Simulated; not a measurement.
# Monolayer T-CdI2: surface electronic structure, part 4 of 4

Aim: the bands that angle-resolved photoemission would see on monolayer T-CdI2, and the vacuum level.

DFT, PBEsol, plane-wave PAW, default files, scalar-relativistic (the session's first sound run).

So far, gap on the k-mesh (eV): step 2 (the crystal that the slab is cut from) 2.24.

### Step 6. Density and potential on the grid

This step: DFT, PBEsol, plane-wave PAW, default files, scalar-relativistic.

The density, the localisation function and the potential are written on the grid, to look at the bonding.

File input.yaml:

```yaml
crystal:
  lattice:
    - [4.2887031756, 0.0, 0.0]
    - [-2.1443515878, 3.7141258994, 0.0]
    - [0.0, 0.0, 18.4365180971]
  atoms:
    - { symbol: I, position: [0.3333333333, 0.6666666667, 0.5903658056] }
    - { symbol: Cd, position: [0.6666666667, 0.3333333333, 0.5000395242] }
    - { symbol: I, position: [0.0, 0.0, 0.4096832002] }
kpoints:
  mp_grid: { grid: [6, 6, 1] }
scf:
  occupations: { method: fermi_dirac, width: 0.02 }
  n_extra_bands: 8
hamiltonian:
  xc: pbesol
  pseudopotentials: { kind: paw }
output:
  forces: true
  write_density: true
  write_potential: true
  elf: true
  volumetric_format: npy
```

Launch:

```bash
dft run input.yaml --threads 2 --pin off --max-ram 4096MiB --backend cpu --events-out ev --progress --plain --runs-dir out
```

Numbers of over 12 decimals in the logs are rounded to 6 here.

Output:

```text
[...]
Crystal: 3 atoms, lattice volume = 293.671 Å³
Basis set: ecut = 420 eV, 5707 PW (Γ), exchange–correlation on 60×60×250 points (8 copies of the dense FFT grid, shifted against one another)
Bands: 35, of which v1, the nominal top of the filled ones, is band 27 counted from 1 (26 counted from 0)
Symmetry: 6 space group operations
[...]
k-points: 7 of 36 (time reversal used)
[...]
SCF iter   1: F=—  HF=-23050.288557 eV  |F-HF|=—  |Δ(HF+E_count)|=         —  Δρ=1.97e-3  dr2=1.14e-2  ethr=1.77e-3  ⟨swp⟩=11.4  Hψ=1357  notcnv=0
[...]
SCF iter   9: F=-23050.285833 eV  HF=-23050.285833 eV  |F-HF|=6.84e-10  |Δ(HF+E_count)|=   1.94e-8  Δρ=3.13e-7  dr2=8.56e-10  ethr=3.96e-11  ⟨swp⟩=10.3  Hψ=1438  notcnv=0
SCF 1 converged in 9 iterations: F = -23050.285833 eV  dr2 = 8.56e-10
[...]
SCF converged after 9 iterations
[...]
Free energy (F): -23050.285833 eV
[...]
Internal energy: -23050.285833 eV  (E = F + TS)
E sigma→0 (E₀):  -23050.285833 eV
Fermi energy:    -0.610716 eV
[...]
--- Forces (eV/Å), atoms counted from 1 ---
  atom   1  I      0.00000000     0.00000000     0.03181187
  atom   2  Cd    -0.00000000    -0.00000000    -0.00157857
  atom   3  I      0.00000000    -0.00000000    -0.03023275
  max |Σ_I F_I| component: 5.56e-7 eV/Å
--- Band table (eV; the first three rows and the last of 7) ---
  k-point 0: bands = [... 23 lower, -2.2001, -2.2001, -1.9038, -1.9038, 0.9899, 2.4931, 4.1750, 4.2490, ... 4 higher]
  k-point 1: bands = [... 23 lower, -2.5541, -2.5484, -2.4587, -1.8898, 1.4928, 3.1634, 3.9035, 4.3959, ... 4 higher]
  k-point 2: bands = [... 23 lower, -3.2492, -3.0643, -2.2845, -1.9841, 1.0379, 3.3183, 4.4100, 5.1326, ... 4 higher]
  k-point 6: bands = [... 23 lower, -4.2022, -3.8351, -2.3693, -2.3689, 1.3791, 4.4421, 4.4427, 5.8110, ... 4 higher]
```

Elapsed: 9 s, on 2 threads of Intel Xeon Platinum 8375C at 2.90GHz (Ice Lake), shared host; peak memory 0.55 GiB; 15 s of CPU time.

This step gave:

```yaml
free_energy: -23050.2858 eV
fermi_energy: -0.6107 eV
gap_on_the_k_mesh: 2.541 eV
ionisation_potential_upper_face: 6.415 eV
upper_vacuum_level_less_the_lowest_empty_level_kohn_sham_affinity: 3.874 eV
ionisation_potential_lower_face: 6.415 eV
```

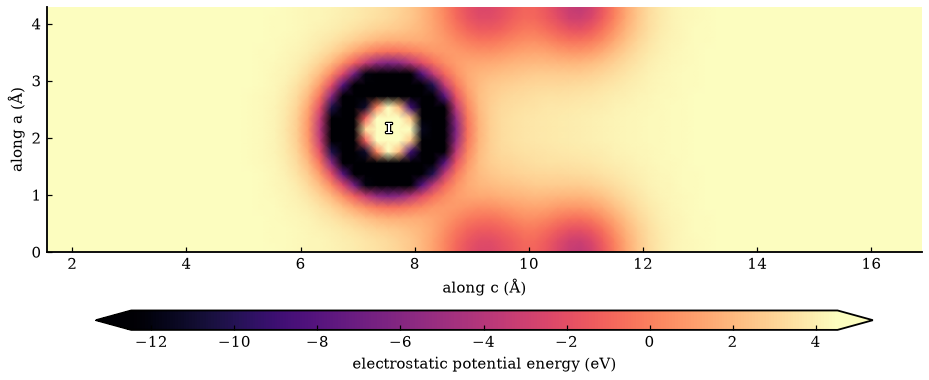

Electrostatic potential energy in the ca plane at fractional y = 0.000, with atoms of I within 0.2 Å of it. With pseudopotentials it is smooth inside the atoms' cores, unlike the true potential. The map starts off the cell's origin, so that atoms lie inside it. The far vacuum is left out of the map.

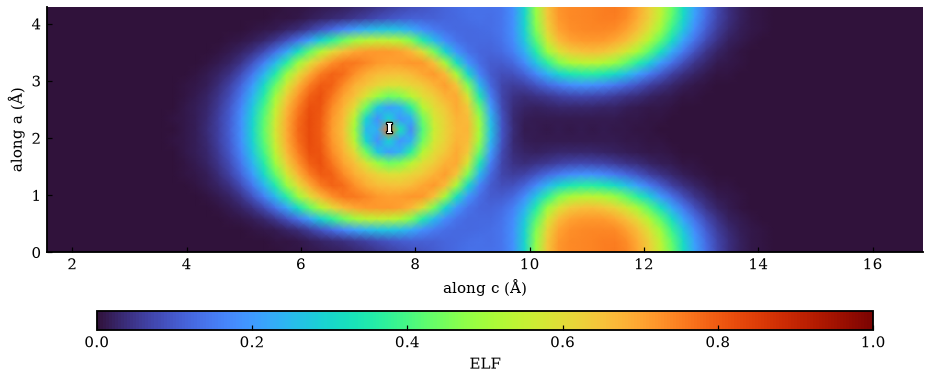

ELF in the ca plane at fractional y = 0.000, with atoms of I within 0.2 Å of it. It is the smooth field of the valence electrons, not physical close to the nuclei. The map starts off the cell's origin, so that atoms lie inside it. The far vacuum is left out of the map.

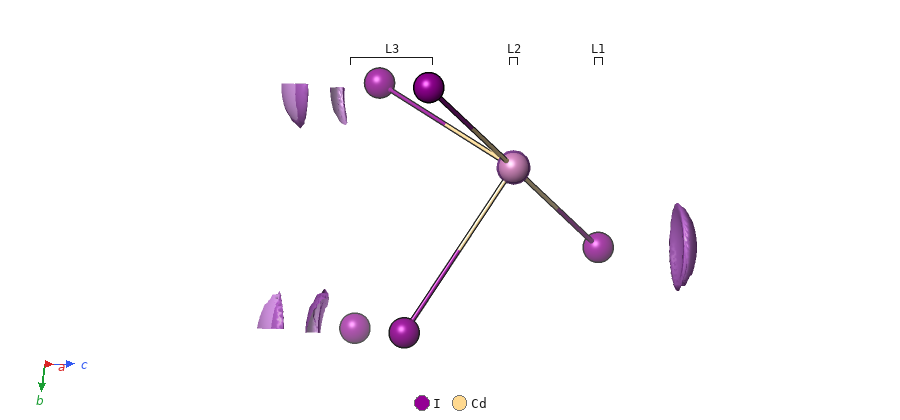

Surface of ELF = 0.81. Bonds to atoms that aren't drawn are left out.

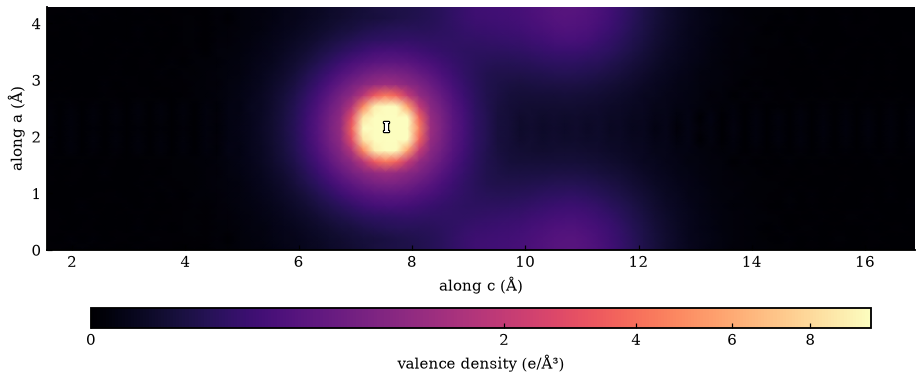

Valence density in the ca plane at fractional y = 0.000, with atoms of I within 0.2 Å of it. It is the smooth field of the valence electrons, not physical close to the nuclei. The map starts off the cell's origin, so that atoms lie inside it. The colour scale is stretched toward low values. The far vacuum is left out of the map.

### Step 7. Results

```yaml
ionisation_potential: 6.42 eV
electron_affinity_kohn_sham: 3.87 eV
```

What this shows: The valence top of monolayer T-CdI2 lies 6.42 eV below the vacuum and the lowest empty level 3.87 eV without spin–orbit coupling (6.08 and 3.84 eV with it). The gap on the path is indirect, from a point between Γ and M to M; with spin–orbit coupling it is indirect, from Γ to M, 2.24 eV. The scalar-relativistic gap is 0.30 eV wider than in the crystal as given, the usual direction, since the bands that disperse along the stacking narrow in few sheets; relaxation of the sheet may add to it. At 1486.7 eV the valence spectrum has its highest listed peak within 13 eV at 7.3 eV (Cd 4d). The shell named is the one with most of the intensity, cross sections included, not always the one with most states there. In the main run, from 1486.7 eV towards hard X-rays the I 5s share grows by 17 points, as its cross section falls more slowly with photon energy than those of the shells it gains on. With spin-orbit coupling on, the ionisation potential moves from 6.42 to 6.08 eV. The structure comes from a computed Materials Project entry, not from a measurement. The in-plane lattice is the parent's, not this functional's own, and band edges are sensitive to such strain. Semilocal functionals put filled localised shells such as Cd 4d too near the top of the filled states. The affinity uses the Kohn–Sham gap, which is too small, so the true affinity is lower and the true ionisation potential usually higher.

[Logs are printed without paths, hosts, clocks, repeated set-up lines and the standing remarks that a program may print on its own settings, such as how far it seeks lower states.]

[Hosts, paths, dates, database ids (printed as entryN), source tags and the programs' standing remarks are cut or masked in the printed files.]

[Maps of the electrostatic potential energy from the program leave out the sawtooth potential of an applied field or a dipole correction, so their vacuum need not be flat; work functions include it.]
